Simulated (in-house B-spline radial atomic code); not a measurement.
All numbers are computed, not measured: non-relativistic r2SCAN0, spin-polarised, spherical fractional occupations, point nucleus, basis-set limit (an in-house B-spline radial code). The occupation of the 5d shell is varied from W⁴⁺ ([Xe] 4f14 5d2 (high spin)) to W³⁺ ([Xe] 4f14 5d3 (high spin)), with spherical fractional occupations. Wanted, and plotted below: the total energy less the straight line between the end points, and the eigenvalue of 5d↑ (the dashed line is minus the energy to take the whole electron out).

The curve is convex (below the straight line), with the largest deviation among the points computed, −1.45 eV, at 0.5. The end points differ by 39.3 eV, the energy to take the electron out. The eigenvalue, which is the slope of the energy (Janak's theorem), moves from −45.1 eV at 0 to −33.5 eV at 1; for a straight line it would stay constant, and a parabola would sag by an eighth of this change, scaled to a whole electron, 1.45 eV. Convexity is the mark of the delocalisation error, which puts fractional charges too low; for p, d and f shells the spherical spreading of the fraction adds to it. Exact exchange at spherical fractional occupations leaves self-interaction in partly filled shells, which adds to the curvature.

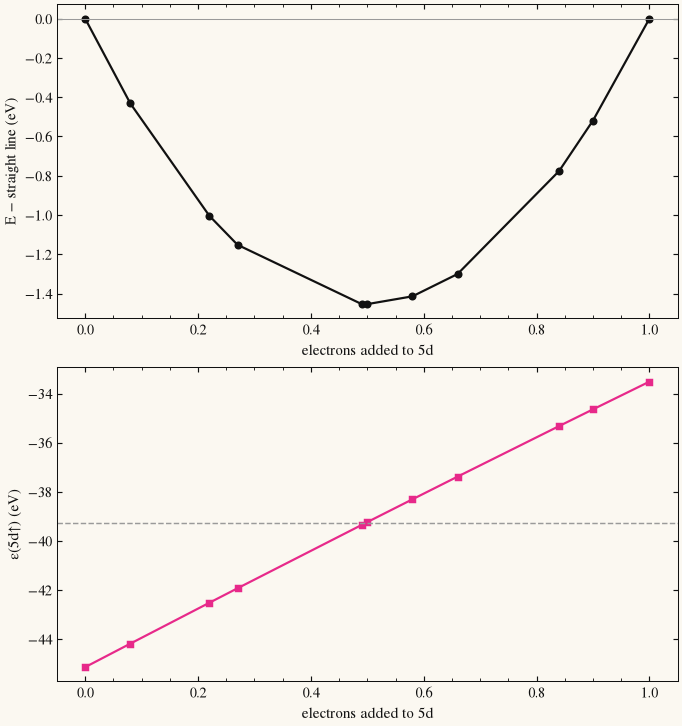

Time and hardware: 11 timed runs behind this took 0.57 to 0.86 s of wall time each (median 0.6 s), on one thread (processor not recorded).
